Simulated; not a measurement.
## Geometry relaxation of Sn$_{4}$O$_{9}$ (part 6 of 6)

Continued. System: Sn$_{4}$O$_{9}$ (slab, 26 atoms in the cell). Method: DFT PBEsol, scalar-relativistic, plane waves, PAW, PAW set soft_1, spin-polarised; cutoff 420 eV, 2×2×1 k-mesh, Gaussian smearing of 0.05 eV, collinear spins. The structure derives from an entry of the Crystallography Open Database. The input holds or restrains some coordinates. It belongs to a series of runs on one base structure; here: end point A relaxed.

Trajectory as extended XYZ, continued
```
26
Lattice="6.6974 0.0000 0.0000 0.0000 6.3745 0.0000 0.0000 0.0000 17.3934" Properties=species:S:1:pos:R:3:forces:R:3 step=29 energy=-57677.76237
Sn    0.0000    0.0000    1.0000   -0.0485  -0.0313   2.8489
Sn    3.3487    1.5936    1.0000   -0.0045  -0.0311   0.5589
O     6.6430   -0.0324    2.9987    0.0117  -0.0010  -0.0377
O     1.3040    1.5936    1.0000   -1.0916   0.0062  -1.2962
O     3.3487    0.0000    2.3040    0.0971  -0.3921  -0.4936
O     5.3934    1.5936    1.0000    1.0530   0.0256  -1.3346
Sn    3.3506    0.0441    4.4501    0.0039   0.0185  -0.0561
Sn   -0.0052    1.6026    4.4253    0.0250  -0.1306  -0.0087
O     3.1716    0.9418    6.5381    0.1787   0.2253   0.0581
O     4.6282    1.6262    4.2327   -0.0044   0.0032   0.0101
O     6.6779    0.0373    5.6500    0.0213   0.0091  -0.0128
O     2.0369    1.5807    4.0779    0.0040  -0.0023   0.0267
Sn    0.0000    3.1873    1.0000   -0.0488   0.0353   2.7961
Sn    3.3487    4.7809    1.0000    0.0307   0.0283   0.4611
O     6.6657    3.2305    2.9973    0.0071  -0.0025   0.0223
O     1.3040    4.7809    1.0000   -0.9152   0.0052  -1.3733
O     3.3487    3.1873    2.3040    0.0333   0.4522  -0.6462
O     5.3934    4.7809    1.0000    0.8986  -0.0190  -1.4592
Sn    3.2874    3.1669    4.4037    0.0372  -0.0207  -0.0100
Sn   -0.0215    4.7889    4.5080    0.0081   0.1138  -0.0213
O     3.0754    2.2475    6.4968   -0.1429  -0.1104   0.0275
O     4.5745    4.7665    4.5795    0.0211   0.0149   0.0001
O     6.7959    3.1682    5.6459   -0.0451   0.0073   0.0417
O     2.0771    4.8104    4.4747   -0.0170   0.0028   0.0136
O    -1.5540    1.6549    7.8013   -0.6831   1.2784  -0.6876
O    -1.9468    2.7513    7.4311    0.5706  -1.4782   0.5700
26
Lattice="6.6974 0.0000 0.0000 0.0000 6.3745 0.0000 0.0000 0.0000 17.3934" Properties=species:S:1:pos:R:3:forces:R:3 step=30 energy=-57677.81130
Sn    0.0000    0.0000    1.0000   -0.0414  -0.0345   2.7961
Sn    3.3487    1.5936    1.0000   -0.0107  -0.0228   0.5256
O     6.6478   -0.0320    2.9976   -0.0005   0.0049  -0.0006
O     1.3040    1.5936    1.0000   -1.0919   0.0002  -1.2929
O     3.3487    0.0000    2.3040    0.0900  -0.3862  -0.4786
O     5.3934    1.5936    1.0000    1.0551   0.0209  -1.3192
Sn    3.3497    0.0453    4.4433    0.0063  -0.0984  -0.0656
Sn   -0.0104    1.6016    4.4235    0.0926  -0.0384  -0.0174
O     3.1944    0.8598    6.5389   -0.0294   0.2845  -0.1528
O     4.6236    1.6262    4.2320    0.0467   0.0437   0.0241
O     6.6814    0.0393    5.6496    0.0207   0.0113   0.0068
O     2.0346    1.5854    4.0862   -0.0017  -0.0593  -0.0404
Sn    0.0000    3.1873    1.0000   -0.0404   0.0393   2.7845
Sn    3.3487    4.7809    1.0000    0.0297   0.0210   0.4235
O     6.6716    3.2314    2.9972   -0.0098  -0.0056   0.0216
O     1.3040    4.7809    1.0000   -0.9178   0.0118  -1.3677
O     3.3487    3.1873    2.3040    0.0326   0.4558  -0.6021
O     5.3934    4.7809    1.0000    0.9034  -0.0136  -1.4464
Sn    3.2890    3.1682    4.4060    0.0568  -0.0255  -0.0458
Sn   -0.0154    4.7923    4.5074   -0.0718   0.0131  -0.0136
O     3.0135    2.1554    6.4817    0.0475  -0.0452   0.3112
O     4.5790    4.7726    4.5797   -0.0356  -0.0705  -0.0195
O     6.7825    3.1681    5.6432   -0.0508   0.0169   0.0675
O     2.0800    4.8119    4.4826   -0.0314  -0.0657   0.0080
O    -1.6448    1.4983    7.7162   -0.5399   1.0553  -0.5370
O    -2.0108    2.6226    7.4333    0.4925  -1.1143   0.4300
26
Lattice="6.6974 0.0000 0.0000 0.0000 6.3745 0.0000 0.0000 0.0000 17.3934" Properties=species:S:1:pos:R:3:forces:R:3 step=31 energy=-57677.85166
Sn    0.0000    0.0000    1.0000   -0.0413  -0.0381   2.7805
Sn    3.3487    1.5936    1.0000   -0.0119  -0.0146   0.4996
O     6.6493   -0.0368    2.9980   -0.0219   0.0055   0.0264
O     1.3040    1.5936    1.0000   -1.0932  -0.0067  -1.2866
O     3.3487    0.0000    2.3040    0.0975  -0.4149  -0.4930
O     5.3934    1.5936    1.0000    1.0545   0.0109  -1.3129
Sn    3.3458    0.0339    4.4329   -0.0175  -0.0654  -0.1060
Sn   -0.0078    1.5925    4.4256    0.0529   0.1682   0.0329
O     3.1771    0.8784    6.5058    0.0812   0.4308   0.2603
O     4.6259    1.6190    4.2400   -0.0369  -0.0053   0.0111
O     6.6856    0.0333    5.6529    0.0199  -0.0253   0.0129
O     2.0338    1.5751    4.0804    0.0028  -0.0004  -0.0133
Sn    0.0000    3.1873    1.0000   -0.0404   0.0384   2.8350
Sn    3.3487    4.7809    1.0000    0.0285   0.0132   0.3944
O     6.6690    3.2250    3.0012   -0.0016   0.0098  -0.0258
O     1.3040    4.7809    1.0000   -0.9225   0.0092  -1.3573
O     3.3487    3.1873    2.3040    0.0337   0.4289  -0.5833
O     5.3934    4.7809    1.0000    0.9084  -0.0134  -1.4347
Sn    3.2879    3.1570    4.4077   -0.0007  -0.0227   0.0916
Sn   -0.0248    4.7876    4.5091    0.0116  -0.1818   0.0395
O     3.0018    2.1766    6.5261   -0.1690  -0.1643  -0.2055
O     4.5725    4.7593    4.5773   -0.0173   0.0814  -0.0162
O     6.7579    3.1615    5.6558   -0.0172   0.0190  -0.1074
O     2.0721    4.7963    4.4852    0.0221   0.0402   0.0024
O    -1.6407    1.3959    7.5523   -0.3451   1.0374   0.0446
O    -1.9982    2.5553    7.4963    0.4219  -1.3341  -0.0885
26
Lattice="6.6974 0.0000 0.0000 0.0000 6.3745 0.0000 0.0000 0.0000 17.3934" Properties=species:S:1:pos:R:3:forces:R:3 step=32 energy=-57677.89649
Sn    0.0000    0.0000    1.0000   -0.0410  -0.0429   2.7363
Sn    3.3487    1.5936    1.0000   -0.0081  -0.0140   0.4444
O     6.6514   -0.0334    3.0003   -0.0110  -0.0175   0.0879
O     1.3040    1.5936    1.0000   -1.0902  -0.0031  -1.2613
O     3.3487    0.0000    2.3040    0.0751  -0.4085  -0.4226
O     5.3934    1.5936    1.0000    1.0540   0.0134  -1.2889
Sn    3.3392    0.0351    4.4285    0.0025  -0.0201  -0.0514
Sn   -0.0105    1.5958    4.4289    0.0019   0.0835  -0.1217
O     3.1745    0.8900    6.5232    0.0541   0.2732   0.0514
O     4.6224    1.6171    4.2341    0.0023  -0.0234   0.0303
O     6.6800    0.0341    5.6567    0.0529  -0.0123   0.0160
O     2.0287    1.5801    4.0915    0.0166   0.0171   0.0171
Sn    0.0000    3.1873    1.0000   -0.0392   0.0443   2.7585
Sn    3.3487    4.7809    1.0000    0.0285   0.0130   0.3228
O     6.6697    3.2248    3.0018    0.0018   0.0239   0.0791
O     1.3040    4.7809    1.0000   -0.9359   0.0082  -1.3240
O     3.3487    3.1873    2.3040    0.0222   0.4304  -0.5049
O     5.3934    4.7809    1.0000    0.9212  -0.0124  -1.3989
Sn    3.2907    3.1593    4.4083    0.0410  -0.0413   0.0440
Sn   -0.0261    4.7876    4.5093   -0.0416  -0.1002  -0.0693
O     3.0566    2.1930    6.5302   -0.0763  -0.1225  -0.0954
O     4.5704    4.7658    4.5725   -0.0059   0.0475  -0.0042
O     6.7330    3.1637    5.6611    0.0391   0.0195  -0.0642
O     2.0695    4.7964    4.4944   -0.0188  -0.0003   0.0216
O    -1.5989    1.2723    7.4732   -0.2147   0.3698   0.0269
O    -1.8523    2.4454    7.4149    0.1690  -0.5244  -0.0287
26
Lattice="6.6974 0.0000 0.0000 0.0000 6.3745 0.0000 0.0000 0.0000 17.3934" Properties=species:S:1:pos:R:3:forces:R:3 step=33 energy=-57677.92084
Sn    0.0000    0.0000    1.0000   -0.0429  -0.0507   2.7254
Sn    3.3487    1.5936    1.0000   -0.0112  -0.0059   0.4240
O     6.6502   -0.0319    3.0052   -0.0080  -0.0139  -0.0339
O     1.3040    1.5936    1.0000   -1.0964  -0.0037  -1.2393
O     3.3487    0.0000    2.3040    0.0795  -0.4103  -0.4286
O     5.3934    1.5936    1.0000    1.0571   0.0112  -1.2663
Sn    3.3322    0.0365    4.4205   -0.0484  -0.0090  -0.0281
Sn   -0.0069    1.6010    4.4181    0.0128   0.0651  -0.0416
O     3.1233    0.9038    6.5140   -0.1464  -0.0111  -0.0375
O     4.6237    1.6150    4.2413    0.0141  -0.0430   0.0418
O     6.6951    0.0413    5.6537    0.0326  -0.0252   0.0228
O     2.0322    1.5885    4.0828   -0.0111  -0.0088  -0.0083
Sn    0.0000    3.1873    1.0000   -0.0402   0.0553   2.7447
Sn    3.3487    4.7809    1.0000    0.0290   0.0048   0.2977
O     6.6674    3.2298    3.0057   -0.0194   0.0080  -0.0604
O     1.3040    4.7809    1.0000   -0.9389   0.0138  -1.3045
O     3.3487    3.1873    2.3040    0.0440   0.4420  -0.4838
O     5.3934    4.7809    1.0000    0.9241  -0.0032  -1.3815
Sn    3.2981    3.1612    4.4113   -0.0215  -0.0130   0.0083
Sn   -0.0279    4.7910    4.5047   -0.0116  -0.0575  -0.0024
O     3.0537    2.2066    6.5239    0.1766  -0.1676   0.0114
O     4.5695    4.7731    4.5764    0.0136   0.0328   0.0063
O     6.7425    3.1668    5.6523   -0.0123  -0.0226   0.0317
O     2.0666    4.7945    4.4905    0.0471   0.0183   0.0156
O    -1.6723    1.0876    7.4506   -0.2926   0.3587  -0.1155
O    -1.8103    2.2780    7.4157    0.2713  -0.1616   0.1014
26
Lattice="6.6974 0.0000 0.0000 0.0000 6.3745 0.0000 0.0000 0.0000 17.3934" Properties=species:S:1:pos:R:3:forces:R:3 step=35 energy=-57677.93643
Sn    0.0000    0.0000    1.0000   -0.0500  -0.0615   2.7106
Sn    3.3487    1.5936    1.0000   -0.0136   0.0018   0.4058
O     6.6516   -0.0411    3.0047   -0.0050   0.0036  -0.0302
O     1.3040    1.5936    1.0000   -1.1020  -0.0018  -1.2299
O     3.3487    0.0000    2.3040    0.0760  -0.4371  -0.4563
O     5.3934    1.5936    1.0000    1.0559  -0.0018  -1.2615
Sn    3.3120    0.0290    4.4127   -0.0012  -0.0044   0.0046
Sn   -0.0044    1.5923    4.4122   -0.0027   0.0036   0.0026
O     3.0701    0.9273    6.5064   -0.0115   0.0956   0.0075
O     4.6252    1.5920    4.2591   -0.0143  -0.0005  -0.0007
O     6.7338    0.0315    5.6520   -0.0103  -0.0033   0.0238
O     2.0311    1.5922    4.0663    0.0084  -0.0109  -0.0067
Sn    0.0000    3.1873    1.0000   -0.0499   0.0592   2.7062
Sn    3.3487    4.7809    1.0000    0.0372  -0.0015   0.2776
O     6.6519    3.2246    3.0045   -0.0057   0.0085  -0.0224
O     1.3040    4.7809    1.0000   -0.9374  -0.0016  -1.2940
O     3.3487    3.1873    2.3040    0.0752   0.4263  -0.4536
O     5.3934    4.7809    1.0000    0.9209  -0.0021  -1.3873
Sn    3.3106    3.1530    4.4140    0.0068   0.0021   0.0078
Sn   -0.0295    4.7788    4.5071    0.0030  -0.0103   0.0065
O     3.0689    2.2318    6.5107    0.0083  -0.0767   0.0023
O     4.5695    4.7776    4.5856   -0.0069   0.0023  -0.0015
O     6.7350    3.1521    5.6545   -0.0127   0.0023  -0.0012
O     2.0675    4.7784    4.4902    0.0046   0.0024  -0.0053
O    -1.7574    0.9786    7.4104    0.0196   0.0800  -0.0056
O    -1.7568    2.1741    7.4131    0.0074  -0.0748   0.0008
26
Lattice="6.6974 0.0000 0.0000 0.0000 6.3745 0.0000 0.0000 0.0000 17.3934" Properties=species:S:1:pos:R:3:forces:R:3 step=36 energy=-57677.93607 accepted=F
Sn    0.0000    0.0000    1.0000   -0.0507  -0.0623   2.6796
Sn    3.3487    1.5936    1.0000   -0.0114   0.0003   0.3971
O     6.6513   -0.0417    3.0033   -0.0004   0.0060   0.0109
O     1.3040    1.5936    1.0000   -1.1000  -0.0013  -1.2251
O     3.3487    0.0000    2.3040    0.0689  -0.4333  -0.4405
O     5.3934    1.5936    1.0000    1.0546  -0.0020  -1.2596
Sn    3.3111    0.0298    4.4134    0.0013   0.0106   0.0213
Sn   -0.0073    1.5903    4.4118    0.0074  -0.0016  -0.0034
O     3.0763    0.9594    6.5170    0.0381  -0.0307   0.0021
O     4.6228    1.5920    4.2560    0.0032  -0.0077   0.0056
O     6.7275    0.0299    5.6534    0.0005   0.0024   0.0019
O     2.0300    1.5921    4.0716   -0.0006  -0.0054   0.0020
Sn    0.0000    3.1873    1.0000   -0.0510   0.0598   2.6816
Sn    3.3487    4.7809    1.0000    0.0378  -0.0001   0.2698
O     6.6507    3.2240    3.0036    0.0016   0.0047   0.0109
O     1.3040    4.7809    1.0000   -0.9373  -0.0028  -1.2900
O     3.3487    3.1873    2.3040    0.0678   0.4235  -0.4433
O     5.3934    4.7809    1.0000    0.9198  -0.0026  -1.3854
Sn    3.3110    3.1543    4.4135   -0.0005   0.0075  -0.0100
Sn   -0.0300    4.7777    4.5067   -0.0073   0.0026   0.0008
O     3.0804    2.2614    6.5134   -0.0244  -0.0173  -0.0188
O     4.5688    4.7777    4.5817   -0.0036   0.0288   0.0054
O     6.7289    3.1506    5.6539   -0.0007   0.0088  -0.0026
O     2.0667    4.7786    4.4910   -0.0051   0.0212   0.0026
O    -1.7352    1.0271    7.4165   -0.0360  -0.0132   0.0000
O    -1.7501    2.2214    7.4107    0.0280   0.0036  -0.0130
26
Lattice="6.6974 0.0000 0.0000 0.0000 6.3745 0.0000 0.0000 0.0000 17.3934" Properties=species:S:1:pos:R:3:forces:R:3 step=37 energy=-57677.93707
Sn    0.0000    0.0000    1.0000   -0.0516  -0.0618   2.6833
Sn    3.3487    1.5936    1.0000   -0.0112   0.0003   0.3982
O     6.6504   -0.0399    3.0038    0.0002  -0.0008   0.0048
O     1.3040    1.5936    1.0000   -1.1008  -0.0005  -1.2241
O     3.3487    0.0000    2.3040    0.0703  -0.4315  -0.4417
O     5.3934    1.5936    1.0000    1.0548  -0.0007  -1.2597
Sn    3.3111    0.0309    4.4135   -0.0066   0.0017  -0.0008
Sn   -0.0065    1.5927    4.4110   -0.0003   0.0007   0.0032
O     3.0768    0.9407    6.5118    0.0000   0.0016  -0.0037
O     4.6232    1.5933    4.2569    0.0025  -0.0029   0.0005
O     6.7286    0.0326    5.6537   -0.0002  -0.0031  -0.0026
O     2.0302    1.5936    4.0699   -0.0004  -0.0043   0.0017
Sn    0.0000    3.1873    1.0000   -0.0516   0.0612   2.6828
Sn    3.3487    4.7809    1.0000    0.0377  -0.0002   0.2699
O     6.6502    3.2258    3.0038    0.0004   0.0033   0.0036
O     1.3040    4.7809    1.0000   -0.9378  -0.0007  -1.2892
O     3.3487    3.1873    2.3040    0.0703   0.4297  -0.4421
O     5.3934    4.7809    1.0000    0.9199  -0.0004  -1.3853
Sn    3.3110    3.1554    4.4135   -0.0052  -0.0006   0.0019
Sn   -0.0311    4.7797    4.5071    0.0069   0.0038   0.0025
O     3.0787    2.2430    6.5130   -0.0017  -0.0023   0.0004
O     4.5681    4.7803    4.5843   -0.0007   0.0010   0.0020
O     6.7289    3.1526    5.6538   -0.0017   0.0035  -0.0012
O     2.0660    4.7804    4.4909    0.0011   0.0004   0.0005
O    -1.7448    0.9898    7.4064    0.0004  -0.0050   0.0025
O    -1.7436    2.1841    7.4106    0.0053   0.0077  -0.0074
```

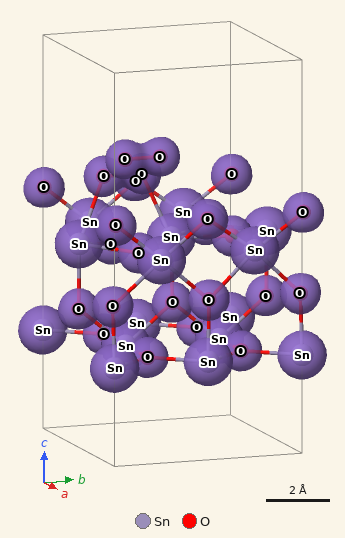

Isosurface of the valence charge density (pseudo) at 1.5 e/Å³ (purple), seen slightly off an axis. Sticks mark near contacts. At this value the density breaks into separate islands; it holds about 60 % of the electrons treated as valence (semicore included). It is pinched off along the Sn–O (1.99 Å) and Sn–O (2.04 Å) contacts. On the grid the lowest density along these lines, outside the cores, is 3.7 e/Å³ (O–O, 1.19 Å), 0.76 e/Å³ (Sn–O, 1.99 Å), 2.8 e/Å³ (O–O, 1.30 Å) and 0.64 e/Å³ (Sn–O, 2.04 Å). The fields are those of the smooth PAW valence density.

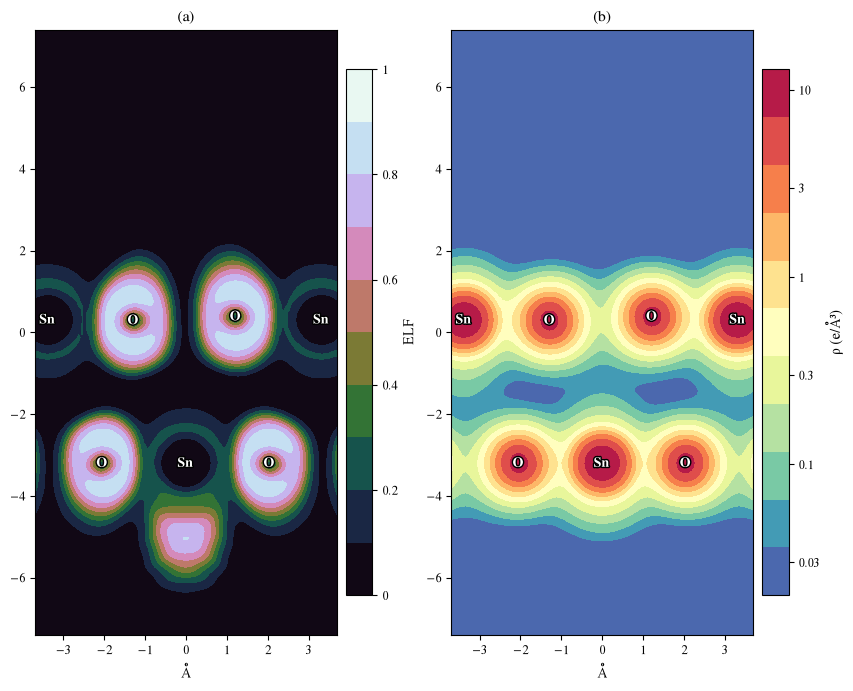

(a) electron localisation function; (b) valence pseudo-density on the (010) plane of the calculation cell, a cut from vacuum to vacuum. Sn–O (2.04 Å): ρ is about 0.64 e/Å³ halfway; the ELF is about 0.25 at the midpoint; a polar contact without a shared pair, in a metal. Sn–O (2.10 Å): ρ at the midpoint is about 0.57 e/Å³; the ELF is about 0.25 at the midpoint (no shared pair; the contact is polar). The density dies away to nearly zero in the vacuum.

Results in brief

| quantity | value |
| --- | --- |
| outcome | converged under the restraints of the input |
| electrons treated | 220 |
| free energy | −57677.9371 eV |
| Fermi energy | 1.120 eV |
| net moment of the cell | 0.56 μB |
| integrated absolute moment | 1.34 μB |
| final volume | 742.57 Å³ |
| largest force (length of the vector) at the end, held atoms and coordinates included | 2.685 eV/Å |
| hardware | 4 threads of AMD EPYC (Zen 5), 32 GiB of memory available, shared host |
| wall time | 7 min (CPU time 26 min) |
| peak memory | 3.1 GiB |

Remarks

The electronic state found may not be the lowest one. Notes on the run: the PAW datasets were made with another functional; the exchange-correlation potential is rough where the density is thin. The k-point mesh may be coarse for a cell of this size, so the results may not be converged.
